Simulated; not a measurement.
# PbS (Cmcm): band gap under exact exchange, by script

Wanted for PbS (Cmcm): the band gap under exact exchange.

Program: the Python package of the program. The levels of theory stand in the script. These are calculated values, not measurements.

### 1 The structure

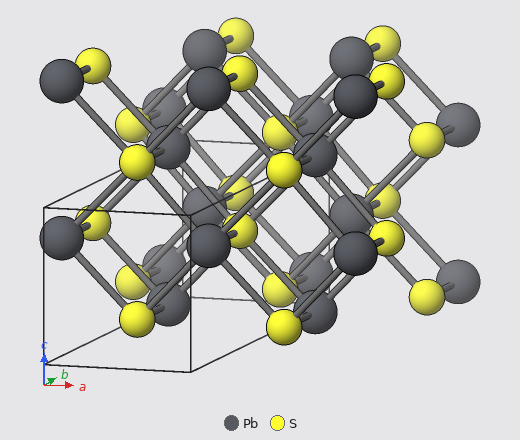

The structure that the script starts from, seen slightly off an axis (lead dark grey, sulfur yellow). 2×1×2 cells are drawn. The cell is the conventional one. Atoms on cell faces are repeated.

The script holds or builds the structure itself.

### 2 Script

Input file hybrid_pbs.py:

```python
"""Band gap of PbS from semilocal and hybrid functionals."""

import warnings

import dft
import numpy as np


def count_gap(report):
    # lowest empty less highest filled band, counting bands; zero where they overlap
    return max(report.get("gap_by_band_count_ev") or 0.0, 0.0)


def main() -> None:
    warnings.simplefilter("ignore", dft.DeckWarning)

    lattice = dft.Lattice.of(
        (2.079953, -5.991297, 0.0),
        (2.079953, 5.991297, 0.0),
        (0.0, 0.0, 4.279321),
    )
    sites = [
        ("Pb", (0.869437, 0.130563, 0.75)),
        ("Pb", (0.130563, 0.869437, 0.25)),
        ("S", (0.645203, 0.354797, 0.75)),
        ("S", (0.354797, 0.645203, 0.25)),
    ]
    system = dft.Crystal(lattice=lattice)
    for symbol, position in sites:
        system = system.atom(symbol, position)

    job = (
        system.calculation()
        .kpoints(3, 3, 3)
        .occupations("Fixed")
        .band_table()
    )
    rows = []
    for value in ["r2scan", "b3lyp", "pbe0"]:
        summary = job.functional(value).run(threads=1).report
        width = summary["fermi_energy_ev"] - min(e for e in summary["eigenvalues_ev"][0] if e > summary["fermi_energy_ev"] - 10)
        rows.append((value, count_gap(summary), width, summary.get("hybrid", {}).get("n_outer", 0), summary["n_iterations"]))
    for row in rows:
        print("; ".join(f"{name} = {round(v, 4) if isinstance(v, float) else v}" for name, v in zip(["functional", "gap by band count eV", "E_F less lowest level within 10 eV (first k)", "exchange loops", "iterations"], row)))


if __name__ == "__main__":
    main()
```

### 3 The calls as engine input

The package turns the script's settings into the engine's input (first run):

```yaml
crystal:
  lattice:
    - [2.079953, -5.991297, 0.0]
    - [2.079953, 5.991297, 0.0]
    - [0.0, 0.0, 4.279321]
  atoms:
    - { symbol: Pb, position: [0.869437, 0.130563, 0.75] }
    - { symbol: Pb, position: [0.130563, 0.869437, 0.25] }
    - { symbol: S, position: [0.645203, 0.354797, 0.75] }
    - { symbol: S, position: [0.354797, 0.645203, 0.25] }
kpoints:
  mp_grid:
    grid: [3, 3, 3]
hamiltonian:
  xc: r2scan
scf:
  occupations:
    method: fixed
output:
  eigenvalues: true
```

### 4 Running it

The run is started by

```console
> python hybrid_pbs.py
```

Output:

```text
functional = r2scan; gap by band count eV = 2.0725; E_F less lowest level within 10 eV (first k) = 6.782; exchange loops = 0; iterations = 6
functional = b3lyp; gap by band count eV = 2.8438; E_F less lowest level within 10 eV (first k) = 7.1654; exchange loops = 2; iterations = 14
functional = pbe0; gap by band count eV = 2.9996; E_F less lowest level within 10 eV (first k) = 7.157; exchange loops = 2; iterations = 12
```

It took 26 s on 1 thread of AMD EPYC 9R45 (Zen 5), shared host; peak memory 1.1 GiB.

### 5 Inputs of later runs

The engine's inputs for the other runs:

Run 2, against run 1:

```diff
@@ -15 +15 @@
-  xc: r2scan
+  xc: b3lyp
```

Run 3, against run 1:

```diff
@@ -15 +15 @@
-  xc: r2scan
+  xc: pbe0
```

### 6 What each run gave

One row for each of the 3 runs:

| run | functional | energy (eV/atom) | gap on the mesh (eV) | SCF cycles | CPU time (s) |
| --- | --- | --- | --- | --- | --- |
| 1 | r2scan | -6413.9897 | 2.07 | 6 | 1.7 |
| 2 | b3lyp | -6414.7803 | 2.84 | 14 | 11 |
| 3 | pbe0 | -6405.4064 | 3.00 | 12 | 11 |

Totals under unlike functionals or potentials can't be compared directly.

### 7 What came out

| quantity | value |
| --- | --- |
| runs compared | 3 |
| gap on the mesh | 2.07 (r2scan) to 3.00 eV (pbe0) |

In words: r2SCAN gives 2.07 eV, B3LYP gives 2.84 eV and PBE0 gives 3.00 eV. The widest is 0.93 eV above the narrowest. Along an axis with an odd division the mesh misses the point at one half; a gap read on a finite mesh is an upper bound on this functional's gap. The computed bands are complete only to about 3.7 eV above the Fermi level. The k-point mesh is coarse, and energy and stress weren't tested for convergence. This cell is a computed structure, which may not be the phase found in nature. Levels are Kohn-Sham eigenvalues on this mesh, without spin-orbit coupling. Gaps are read on a coarse mesh, so the true band edges can lie between its points. Spin-orbit coupling is left out, which matters for heavy elements.
